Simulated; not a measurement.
**V_P in SrCd2P2 (P-3m1), charge +3**

How does the lattice of SrCd2P2 (P-3m1) respond to V_P at charge +3, and which states lie at the filling edge? The model is a cell of 40 host atoms with 1 P taken out.

Program: an electronic-structure code. Level of theory: plane-wave PAW DFT, PBEsol; relaxation and single points of a defect supercell at fixed charge in a uniform background. Results are calculated unless marked as measured.

### 1. The starting structure

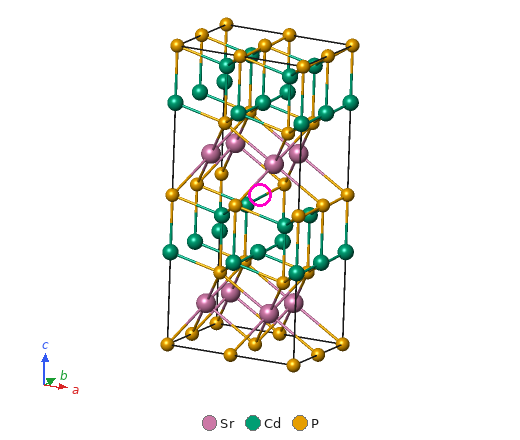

The starting structure, seen slightly off an axis (strontium pink, cadmium teal, phosphorus orange). A ring marks the centre wherever it is empty. Bonds to atoms that aren't drawn are left out. Some periodic images of atoms are drawn too.

The cell holds 39 atoms: 8 Sr, 16 Cd and 15 P. Its edges and angles: a = 8.618 Å, b = 8.618 Å, c = 14.368 Å, α = 90.0°, β = 90.0°, γ = 120.0°. It derives from SrCd2P2 (space group P-3m1). Nearest the centre at fractional (0.333, 0.667, 0.374): Cd31 at 2.62 Å, Cd2 at 2.62 Å, Cd12 at 2.62 Å, Cd13 at 2.75 Å, Sr35 at 3.08 Å, Sr15 at 3.08 Å, Sr25 at 3.08 Å, P33 at 4.31 Å. The cell carries charge +3.

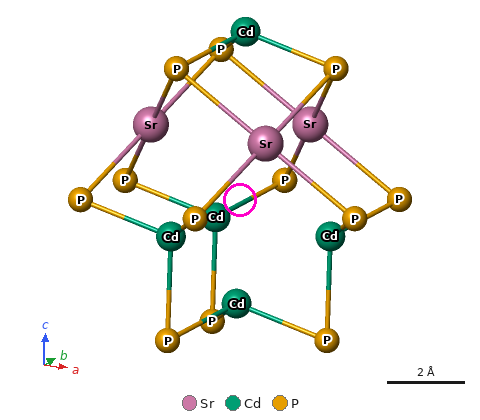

The atoms within 5 Å of the centre. A ring marks the centre wherever it is empty.

The host's dielectric constants go in as inputs: (12.06, 12.06, 10.95) for the electrons alone, (18.72, 18.72, 23.60) with the ions, computed on the host (DFPT, PBEsol).

The cell's shortest repeat is 8.6 Å.

### 2. Relaxation, PBEsol

The atoms start from small random displacements, which break the site symmetry. Forces are taken at the zone centre alone. The cell holds 3 electrons fewer than the neutral one, with a uniform background that keeps it neutral on the whole.

A first try with fixed occupations did not converge (100 cycles in all, 30 s). This run has a Fermi–Dirac width of 0.01 eV.

qp3.relax_smeared/input.yaml reads:

```yaml
crystal:
  lattice:
    - [8.61848826, 0.0, 0.0]
    - [-4.30924413, 7.46382977, 0.0]
    - [0.0, 0.0, 14.36849301]
  atoms:
    - { symbol: Sr, position: [0.0, 0.0, 0.0] }
    - { symbol: Cd, position: [0.16666667, 0.33333333, 0.31757523] }
    - { symbol: Cd, position: [0.33333333, 0.16666667, 0.18242477] }
    - { symbol: P, position: [0.33333333, 0.16666667, 0.37372976] }
    - { symbol: P, position: [0.16666667, 0.33333333, 0.12627024] }
    - { symbol: Sr, position: [0.0, 0.0, 0.5] }
    - { symbol: Cd, position: [0.16666667, 0.33333333, 0.81757523] }
    - { symbol: Cd, position: [0.33333333, 0.16666667, 0.68242477] }
    - { symbol: P, position: [0.33333333, 0.16666667, 0.87372976] }
    - { symbol: P, position: [0.16666667, 0.33333333, 0.62627024] }
    - { symbol: Sr, position: [0.0, 0.5, 0.0] }
    - { symbol: Cd, position: [0.16666667, 0.83333333, 0.31757523] }
    - { symbol: Cd, position: [0.33333333, 0.66666667, 0.18242477] }
    - { symbol: P, position: [0.16666667, 0.83333333, 0.12627024] }
    - { symbol: Sr, position: [0.0, 0.5, 0.5] }
    - { symbol: Cd, position: [0.16666667, 0.83333333, 0.81757523] }
    - { symbol: Cd, position: [0.33333333, 0.66666667, 0.68242477] }
    - { symbol: P, position: [0.33333333, 0.66666667, 0.87372976] }
    - { symbol: P, position: [0.16666667, 0.83333333, 0.62627024] }
    - { symbol: Sr, position: [0.5, 0.0, 0.0] }
    - { symbol: Cd, position: [0.66666667, 0.33333333, 0.31757523] }
    - { symbol: Cd, position: [0.83333333, 0.16666667, 0.18242477] }
    - { symbol: P, position: [0.83333333, 0.16666667, 0.37372976] }
    - { symbol: P, position: [0.66666667, 0.33333333, 0.12627024] }
    - { symbol: Sr, position: [0.5, 0.0, 0.5] }
    - { symbol: Cd, position: [0.66666667, 0.33333333, 0.81757523] }
    - { symbol: Cd, position: [0.83333333, 0.16666667, 0.68242477] }
    - { symbol: P, position: [0.83333333, 0.16666667, 0.87372976] }
    - { symbol: P, position: [0.66666667, 0.33333333, 0.62627024] }
    - { symbol: Sr, position: [0.5, 0.5, 0.0] }
    - { symbol: Cd, position: [0.66666667, 0.83333333, 0.31757523] }
    - { symbol: Cd, position: [0.83333333, 0.66666667, 0.18242477] }
    - { symbol: P, position: [0.83333333, 0.66666667, 0.37372976] }
    - { symbol: P, position: [0.66666667, 0.83333333, 0.12627024] }
    - { symbol: Sr, position: [0.5, 0.5, 0.5] }
    - { symbol: Cd, position: [0.66666667, 0.83333333, 0.81757523] }
    - { symbol: Cd, position: [0.83333333, 0.66666667, 0.68242477] }
    - { symbol: P, position: [0.83333333, 0.66666667, 0.87372976] }
    - { symbol: P, position: [0.66666667, 0.83333333, 0.62627024] }
  host:
    repeats: [2, 2, 2]
    atoms:
      - { symbol: Sr, position: [0.0, 0.0, 0.0] }
      - { symbol: Cd, position: [0.33333333, 0.66666667, 0.63515045] }
      - { symbol: Cd, position: [0.66666667, 0.33333333, 0.36484955] }
      - { symbol: P, position: [0.66666667, 0.33333333, 0.74745951] }
      - { symbol: P, position: [0.33333333, 0.66666667, 0.25254049] }
total_charge: 3
basis:
  ecutwfc: 420
  xc_grid: 2
hamiltonian:
  xc: pbesol
kpoints:
  mp_grid: { grid: [1, 1, 1] }
scf:
  occupations: { method: fermi_dirac, width: 0.01 }
  max_iter: 100
output:
  forces: true
  charged_corrections:
    epsilon: [12.06, 12.06, 10.95]
    static_epsilon: [18.72, 18.72, 23.6]
    defect_position: [0.333333, 0.666667, 0.372837]
relax:
  f_tol: 0.02
  max_steps: 80
  random_displacement: { seed: 5780 }
checkpoint:
  write: "../qp3.relax_smeared.run"
  compress: false
  write_wavefunctions: true
  write_every: 100000
```

Run with:

```bash
$ dft run input.yaml --threads 4 --pin off --max-ram 6594MiB --backend cpu --events-out ev --progress --plain --runs-dir out
```

Numbers of over 12 decimals in the logs are rounded to 6 here.

What it wrote:

```text
[... repeated set-up lines and file paths are left out, and long positions are rounded to six places ...]
Engine: dft, aarch64-unknown-linux-gnu
Pseudopotentials: kind: paw
Pseudopotential: Sr, paw, valence charge 10, recommended cutoff 420 eV (normal), Sr.paw
Pseudopotential: Cd, paw, valence charge 20, recommended cutoff 420 eV (normal), Cd.paw
Pseudopotential: P, paw, valence charge 5, recommended cutoff 420 eV (normal), P.paw
Functional definition: PBEsol
  exchange = pbesol_x
  correlation = pbesol_c
Crystal: 39 atoms, lattice volume = 924.281 Å³
Basis set: ecut = 420 eV, 18007 PW (Γ), exchange–correlation on 120×120×200 points (8 copies of the dense FFT grid, shifted against one another)
Bands: 284, of which v1, the nominal top of the filled ones, is band 236 counted from 1 (235 counted from 0)
Symmetry: 1 space group operations
k-points: 1
Non-local potential: Sr, projectors of the file, l = 0: 3, l = 1: 2, l = 2: 2
Non-local potential: Cd, projectors of the file, l = 0: 3, l = 1: 2, l = 2: 2, l = 3: 1
Non-local potential: P, projectors of the file, l = 0: 2, l = 1: 2, l = 2: 2
PAW form: soft (Blöchl's): semilocal exchange-correlation on the pseudo side does not see the compensation charge
PAW frozen core: Sr, regenerated for the run's functional, and the local potential with it (the file was generated under x = pbe(κ = 0.804, μ = 0.219515), c = pbe(β = 0.066725))
PAW frozen core: Cd, regenerated for the run's functional, and the local potential with it (the file was generated under x = pbe(κ = 0.804, μ = 0.219515), c = pbe(β = 0.066725))
PAW frozen core: P, regenerated for the run's functional, and the local potential with it (the file was generated under x = pbe(κ = 0.804, μ = 0.219515), c = pbe(β = 0.066725))
PAW one-centre angular grid: Sr, 110 points (default); XC on 64 Gauss nodes
PAW one-centre angular grid: Cd, 590 points (default); XC on 64 Gauss nodes
PAW one-centre angular grid: P, 110 points (default); XC on 64 Gauss nodes
Initial density: superposition of atomic densities (neutral atoms scaled as one to the charged cell's electrons: chi_scale 0, normalization atom), corrected by the library's trained network
Initial wavefunctions: pseudopotential atomic-orbital guess
Functional: x = pbesol(κ = 0.804, μ = 0.123457), c = pbesol(β = 0.046)
SCF iter   1: F=—  HF=-170028.457623 eV  |F-HF|=—  |Δ(HF+E_count)|=         —  Δρ=2.64e-2  dr2=9.85e0  ethr=1.77e-3  ⟨swp⟩=9.0  Hψ=1363  notcnv=0  defer=26
preconditioner: auto → LDOS  [insulator: Δε(μ)=0.031 eV  Ē_g=11.700 eV  σ=0.010 eV  W_gap=0.64  n_scr=244 (ndim 8)  ℏωp=22.1 eV  f_vac=0.020  D(μ)=58.76/eV (n_scr^D=602)  ε∞_Penn≈4.6  β→1.0]
SCF iter   2: F=—  HF=-170027.081708 eV  |F-HF|=—  |Δ(HF+E_count)|=    1.38e0  Δρ=2.38e-2  dr2=4.74e0  ethr=1.77e-3  ⟨swp⟩=3.0  Hψ=573  notcnv=0  defer=38
SCF iter   3: F=—  HF=-170025.937863 eV  |F-HF|=—  |Δ(HF+E_count)|=    1.14e0  Δρ=7.84e-3  dr2=1.12e0  ethr=1.01e-3  ⟨swp⟩=2.0  Hψ=479  notcnv=0  defer=38
SCF iter   4: F=—  HF=-170025.797425 eV  |F-HF|=—  |Δ(HF+E_count)|=   1.40e-1  Δρ=6.46e-3  dr2=5.43e-1  ethr=2.38e-4  ⟨swp⟩=3.0  Hψ=409  notcnv=0  defer=38
SCF iter   5: F=—  HF=-170025.707146 eV  |F-HF|=—  |Δ(HF+E_count)|=   9.03e-2  Δρ=3.90e-3  dr2=2.14e-1  ethr=1.15e-4  ⟨swp⟩=2.0  Hψ=381  notcnv=0  defer=38
SCF iter   6: F=—  HF=-170025.679198 eV  |F-HF|=—  |Δ(HF+E_count)|=   2.79e-2  Δρ=2.30e-3  dr2=8.72e-2  ethr=4.53e-5  ⟨swp⟩=3.0  Hψ=308  notcnv=0  defer=38
SCF iter   7: F=—  HF=-170025.671812 eV  |F-HF|=—  |Δ(HF+E_count)|=   7.39e-3  Δρ=1.39e-3  dr2=4.47e-2  ethr=1.85e-5  ⟨swp⟩=2.0  Hψ=336  notcnv=0  defer=38
SCF iter   8: F=—  HF=-170025.668857 eV  |F-HF|=—  |Δ(HF+E_count)|=   2.96e-3  Δρ=9.15e-4  dr2=2.95e-2  ethr=9.48e-6  ⟨swp⟩=3.0  Hψ=308  notcnv=0  defer=38
SCF iter   9: F=—  HF=-170025.667828 eV  |F-HF|=—  |Δ(HF+E_count)|=   1.03e-3  Δρ=7.60e-4  dr2=2.06e-2  ethr=6.25e-6  ⟨swp⟩=1.0  Hψ=246  notcnv=0  defer=38
SCF iter  10: F=—  HF=-170025.666950 eV  |F-HF|=—  |Δ(HF+E_count)|=   8.78e-4  Δρ=6.36e-4  dr2=1.80e-2  ethr=4.37e-6  ⟨swp⟩=1.0  Hψ=246  notcnv=0  defer=38
SCF iter  11: F=—  HF=-170025.666181 eV  |F-HF|=—  |Δ(HF+E_count)|=   7.69e-4  Δρ=3.75e-4  dr2=1.07e-2  ethr=3.81e-6  ⟨swp⟩=1.0  Hψ=246  notcnv=0  defer=38
SCF iter  12: F=—  HF=-170025.665735 eV  |F-HF|=—  |Δ(HF+E_count)|=   4.46e-4  Δρ=3.25e-4  dr2=5.88e-3  ethr=2.28e-6  ⟨swp⟩=2.0  Hψ=247  notcnv=0  defer=38
SCF iter  13: F=—  HF=-170025.663984 eV  |F-HF|=—  |Δ(HF+E_count)|=   1.75e-3  Δρ=2.31e-4  dr2=2.35e-3  ethr=1.25e-6  ⟨swp⟩=2.0  Hψ=262  notcnv=0  defer=38
SCF iter  14: F=—  HF=-170025.663860 eV  |F-HF|=—  |Δ(HF+E_count)|=   1.25e-4  Δρ=1.84e-4  dr2=1.21e-3  ethr=4.98e-7  ⟨swp⟩=2.0  Hψ=322  notcnv=0  defer=38
SCF iter  15: F=—  HF=-170025.663796 eV  |F-HF|=—  |Δ(HF+E_count)|=   6.32e-5  Δρ=1.69e-4  dr2=7.26e-4  ethr=2.56e-7  ⟨swp⟩=2.0  Hψ=272  notcnv=0  defer=38
SCF iter  16: F=—  HF=-170025.663729 eV  |F-HF|=—  |Δ(HF+E_count)|=   6.76e-5  Δρ=1.40e-4  dr2=4.21e-4  ethr=1.54e-7  ⟨swp⟩=2.0  Hψ=247  notcnv=0  defer=38
SCF iter  17: F=—  HF=-170025.663683 eV  |F-HF|=—  |Δ(HF+E_count)|=   4.59e-5  Δρ=6.67e-5  dr2=1.29e-4  ethr=8.92e-8  ⟨swp⟩=1.0  Hψ=284  notcnv=0  defer=38
SCF iter  18: F=—  HF=-170025.663679 eV  |F-HF|=—  |Δ(HF+E_count)|=   3.96e-6  Δρ=5.08e-5  dr2=7.63e-5  ethr=2.74e-8  ⟨swp⟩=2.0  Hψ=279  notcnv=0  defer=38
SCF iter  19: F=—  HF=-170025.663676 eV  |F-HF|=—  |Δ(HF+E_count)|=   2.59e-6  Δρ=4.45e-5  dr2=5.73e-5  ethr=1.62e-8  ⟨swp⟩=1.0  Hψ=246  notcnv=0  defer=38
SCF iter  20: F=—  HF=-170025.663673 eV  |F-HF|=—  |Δ(HF+E_count)|=   3.69e-6  Δρ=3.42e-5  dr2=4.23e-5  ethr=1.21e-8  ⟨swp⟩=1.0  Hψ=246  notcnv=0  defer=38
SCF iter  21: F=—  HF=-170025.663670 eV  |F-HF|=—  |Δ(HF+E_count)|=   2.27e-6  Δρ=2.69e-5  dr2=2.95e-5  ethr=8.97e-9  ⟨swp⟩=1.0  Hψ=246  notcnv=0  defer=38
SCF iter  22: F=—  HF=-170025.663669 eV  |F-HF|=—  |Δ(HF+E_count)|=   1.29e-6  Δρ=2.26e-5  dr2=2.02e-5  ethr=6.26e-9  ⟨swp⟩=2.0  Hψ=259  notcnv=0  defer=38
SCF iter  23: F=—  HF=-170025.663668 eV  |F-HF|=—  |Δ(HF+E_count)|=   1.35e-6  Δρ=1.99e-5  dr2=1.18e-5  ethr=4.27e-9  ⟨swp⟩=2.0  Hψ=309  notcnv=0  defer=38
SCF iter  24: F=-170025.663662 eV  HF=-170025.663666 eV  |F-HF|=4.45e-6  |Δ(HF+E_count)|=   1.41e-6  Δρ=1.51e-5  dr2=5.33e-6  ethr=2.12e-9  ⟨swp⟩=4.0  Hψ=766  notcnv=0
SCF 1 converged in 24 iterations: F = -170025.663662 eV  dr2 = 5.33e-6
  greatest PAW one-centre occupation: 1.000 electrons in one spin orbital (limit 2), on the Cd atom at site 11 (counted from 0), in its partial waves of l = 0
[...]
SCF iter  18: F=—  HF=-170026.762008 eV  |F-HF|=—  |Δ(HF+E_count)|=   3.41e-8  Δρ=2.62e-6  dr2=3.84e-7  ethr=1.29e-10  ⟨swp⟩=2.0  Hψ=273  notcnv=0  defer=38
SCF iter  19: F=—  HF=-170026.762008 eV  |F-HF|=—  |Δ(HF+E_count)|=   2.09e-8  Δρ=2.67e-6  dr2=2.21e-7  ethr=8.13e-11  ⟨swp⟩=2.0  Hψ=247  notcnv=0  defer=38
SCF iter  20: F=—  HF=-170026.762008 eV  |F-HF|=—  |Δ(HF+E_count)|=   9.75e-9  Δρ=1.98e-6  dr2=1.54e-7  ethr=4.67e-11  ⟨swp⟩=1.0  Hψ=246  notcnv=0  defer=38
SCF iter  21: F=-170026.762008 eV  HF=-170026.762008 eV  |F-HF|=5.71e-8  |Δ(HF+E_count)|=   8.24e-9  Δρ=1.26e-6  dr2=6.66e-8  ethr=2.12e-11  ⟨swp⟩=3.0  Hψ=748  notcnv=0
SCF 5 converged in 21 iterations: F = -170026.762008 eV  dr2 = 6.66e-8
relax step   5: F+E_penalty+E_count = -170026.76200799 eV  Δ(F+E_penalty+E_count) = -1.232e-3 eV  max|allowed force component| = 1.322e-2 eV/Å  Δτ_max = 0.0220 Å  (21 SCF iters, accepted)
NSCF: frozen V_eff on 1 k-points
the band table was solved once a step of the walk had ended and its energy, with any forces and stress, was formed, with the checks that follow a solve (1094 applications of the Hamiltonian). They found nothing against the state; [...]
SCF converged after 21 iterations
Free energy (F): -170026.762008 eV
Harris-Foulkes:  -170026.762008 eV  (|F-HF|=5.71e-8)
Internal energy: -170026.734283 eV  (E = F + TS)
E sigma→0 (E₀):  -170026.748146 eV
Entropy (-TS):   -0.027725 eV (-0.711 meV/atom)
Fermi energy:    9.501374 eV
--- Per-component energies (eV) ---
  E_band       = -8096.831516
  E_kinetic    = 11057.918498
  E_local      = -71986.701517  (includes V_loc(G=0)·N_el)
  E_nonlocal   = 2700.706958
  E_hartree    = 32449.447108
  E_xc         = -5076.281580
  E_vxc        = -5714.381653  (∫ρ·V_xc dr)
  E_paw        = -93671.412437  (= ΣΔE_a)
  E_vpaw       = -9053.261724  (= ΣTr[D̂ρ^β])
  E_aug_tail   = 0.000224  (compensation charges beyond the density's cutoff)
  E_ewald      = -45507.649112
  E_core_change = 7.237576  (= ΣΔE_core)
  E_smearing   = -0.027725  (= −TS)
  E_closure    = 0.000000  (closes the sum)
  E_deformation_potential = 46.755011  (in the stress; not in F)
  Σ components = -170026.762008   (vs F -170026.762008, Δ=0.00e0)
--- Forces (eV/Å), atoms counted from 1 ---
  atom   1  Sr    -0.00048554    -0.00110573    -0.00478383
  atom   2  Cd    -0.00213108     0.00571488    -0.00618935
  atom   3  Cd     0.00150690    -0.00112097    -0.00406691
  atom   4  P      0.00214932    -0.00082278     0.00989011
  atom   5  P      0.00069266    -0.00531082     0.01063272
  atom   6  Sr    -0.00074917     0.00007759     0.00487641
  atom   7  Cd     0.00077294     0.00036366     0.00145365
  atom   8  Cd    -0.00102686    -0.00170669     0.00439827
  atom   9  P     -0.00104438    -0.00052621    -0.00359543
  atom  10  P     -0.00011818     0.00478775    -0.00401046
  atom  11  Sr     0.00305196     0.00251895    -0.00086704
  atom  12  Cd     0.00304474    -0.00279958    -0.00531766
  atom  13  Cd    -0.00054001    -0.00198131    -0.01323388
  atom  14  P     -0.00634642     0.00552613     0.00792748
  atom  15  Sr     0.00059838     0.00131263     0.00106841
  atom  16  Cd    -0.00051018     0.00187169    -0.00103448
  atom  17  Cd     0.00067385    -0.00035047     0.00302985
  atom  18  P     -0.00022510    -0.00088777    -0.00142951
  atom  19  P      0.00314259    -0.00101054    -0.00578239
  atom  20  Sr     0.00034741    -0.00504808    -0.00042880
  atom  21  Cd    -0.00000820     0.00023577    -0.00426680
  atom  22  Cd    -0.00128085    -0.00086951    -0.00419150
  atom  23  P     -0.00037370    -0.00086249     0.00980978
  atom  24  P      0.00069397     0.00130894    -0.00199802
  atom  25  Sr     0.00037940    -0.00138574     0.00054829
  atom  26  Cd     0.00076931     0.00041959     0.00106033
  atom  27  Cd     0.00206106    -0.00164926     0.00420976
  atom  28  P     -0.00062560    -0.00149003    -0.00230768
  atom  29  P     -0.00089760     0.00076583    -0.00015677
  atom  30  Sr    -0.00267274     0.00262678    -0.00129573
  atom  31  Cd    -0.00508614    -0.00213996    -0.00508548
  atom  32  Cd     0.00007722    -0.00165703    -0.00396701
  atom  33  P      0.00114266    -0.00265719     0.01035755
  atom  34  P      0.00652844     0.00524454     0.00698639
  atom  35  Sr    -0.00033580     0.00180975     0.00072550
  atom  36  Cd     0.00135702     0.00147775    -0.00036653
  atom  37  Cd     0.00052884     0.00163082     0.00663569
  atom  38  P     -0.00102468    -0.00084851    -0.00523554
  atom  39  P     -0.00403380    -0.00147214    -0.00435892
  max |Σ_I F_I| component: 3.60e-4 eV/Å
--- Charged-cell corrections in eV (Makov–Payne, q = +3.000 e, ε = [18.720, 18.720, 23.600]) ---
  F (periodic)     = -170026.762008  (uncorrected; the corrections below are reported, never added to it)
  E_corr1          = +0.864827  (monopole, q²α_M/2ε̄L, of the cell on which ε is isotropic)
  F Makov-Payne    = -170025.897181  (F + E_corr1; no measured alignment; for a localised charge, not one spread in a band: unchecked)
  no potential alignment in this run, which stands beside a crystal: run the host's input off dft write-host-input, and read the two finished runs by dft place-levels (neither reads a slab, a wire or a sheet, whose cell leaves a vacuum)
--- Band table (eV) ---
  k-point 0: bands = ["-93.0037", "-93.0034", "-93.0032", "-92.9822", [... 276 left out ...] "14.5255", "14.5550", "14.6711", "14.6718"]
--- Relaxed structure (5 steps of the walk, 5 accepted, 0 SCFs on fresh bases) ---
  F+E_penalty+E_count = -170026.76200799 eV   max|allowed force component| = 1.322e-2 eV/Å
  atoms:
    - { symbol: Sr, position: [-9.601987905813386e-5, 0.000227, 0.004004] }
    - { symbol: Cd, position: [0.168613, 0.337521, 0.313236] }
    - { symbol: Cd, position: [0.331046, 0.165835, 0.186449] }
    - { symbol: P, position: [0.332586, 0.166578, 0.375175] }
    - { symbol: P, position: [0.168771, 0.338025, 0.119314] }
    - { symbol: Sr, position: [-9.584691867490754e-5, 0.000166, 0.496776] }
    - { symbol: Cd, position: [0.166271, 0.333030, 0.810676] }
    - { symbol: Cd, position: [0.329128, 0.164785, 0.688372] }
    - { symbol: P, position: [0.330288, 0.165385, 0.879859] }
    - { symbol: P, position: [0.167101, 0.334646, 0.616289] }
    - { symbol: Sr, position: [0.002084, 0.501254, 0.000317] }
    - { symbol: Cd, position: [0.168612, 0.831602, 0.313211] }
    - { symbol: Cd, position: [0.333295, 0.666930, 0.195819] }
    - { symbol: P, position: [0.168794, 0.831211, 0.119348] }
    - { symbol: Sr, position: [-0.013461, 0.493502, 0.507239] }
    - { symbol: Cd, position: [0.166244, 0.833608, 0.810765] }
    - { symbol: Cd, position: [0.333177, 0.666820, 0.686122] }
    - { symbol: P, position: [0.333203, 0.666827, 0.877356] }
    - { symbol: P, position: [0.167093, 0.832878, 0.616357] }
    - { symbol: Sr, position: [0.498782, -0.002031, 0.000307] }
    - { symbol: Cd, position: [0.666572, 0.333567, 0.309228] }
    - { symbol: Cd, position: [0.834389, 0.165878, 0.186478] }
    - { symbol: P, position: [0.833602, 0.166611, 0.375196] }
    - { symbol: P, position: [0.666490, 0.333471, 0.116297] }
    - { symbol: Sr, position: [0.506499, 0.013468, 0.507249] }
    - { symbol: Cd, position: [0.666494, 0.333504, 0.816818] }
    - { symbol: Cd, position: [0.835166, 0.164778, 0.688348] }
    - { symbol: P, position: [0.834696, 0.165397, 0.879812] }
    - { symbol: P, position: [0.666516, 0.333466, 0.625958] }
    - { symbol: Sr, position: [0.498720, 0.501278, 0.000334] }
    - { symbol: Cd, position: [0.662741, 0.831655, 0.313208] }
    - { symbol: Cd, position: [0.834362, 0.669074, 0.186460] }
    - { symbol: P, position: [0.833584, 0.667584, 0.375176] }
    - { symbol: P, position: [0.662029, 0.831245, 0.119387] }
    - { symbol: Sr, position: [0.506504, 0.493470, 0.507241] }
    - { symbol: Cd, position: [0.666880, 0.833623, 0.810733] }
    - { symbol: Cd, position: [0.835171, 0.670850, 0.688334] }
    - { symbol: P, position: [0.834683, 0.669807, 0.879918] }
    - { symbol: P, position: [0.665350, 0.832882, 0.616292] }
```

Wall time 51 s (4 threads of Arm Neoverse V2, shared host); peak memory 1.1 GiB; 3.2 min of CPU time.

(Part 1 of 2 ends here.)

[Logs are printed without paths, hosts, clocks, repeated set-up lines and the standing remarks that a program may print on its own settings, such as how far it seeks lower states.]

[Hosts, paths, dates, database ids (printed as entryN), source tags and the programs' standing remarks are cut or masked in the printed files.]

[A defect's name tells the site on which it was built; relaxed atoms can leave that site.]

[For some hosts the program warned that the k-mesh of the response run may be too coarse for force constants and the static dielectric constant; such warnings are not shown here.]
